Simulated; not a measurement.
# The crystal structure of NbPO₅

NbPO₅, orthorhombic, space group Pnma (No. 62), with a = 11.348 Å, b = 5.376 Å and c = 6.731 Å. Cell and atoms were relaxed with PBEsol.

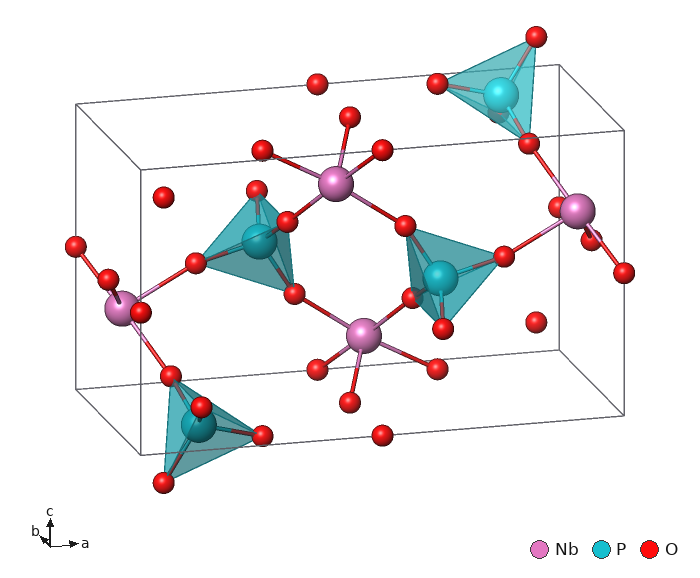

The P atoms sit inside the shaded polyhedra. Thin lines mark the conventional cell. Atoms beyond the cell are drawn where they complete the neighbours of those inside.

Each Nb has six O neighbours, 1.89–2.03 Å away, at the corners of a distorted octahedron. Each P has four O neighbours, 1.53–1.54 Å away, at the corners of a tetrahedron. The NbO₆ octahedra share corners with one another. No two PO₄ tetrahedra have an atom in common. Taken together, the bonds run through the whole crystal in three dimensions.

With 4 formula units in a cell of 410.7 Å³ the density is 3.30 g/cm³. Whether NbPO₅ takes this structure at room conditions isn't tested here.

Measured cost: 4.9 min on 4 threads of Arm Neoverse V2, shared host (cell relaxation, PBEsol, NbPO5, 28 atoms, k-mesh 3×4×5, cutoff 420 eV).
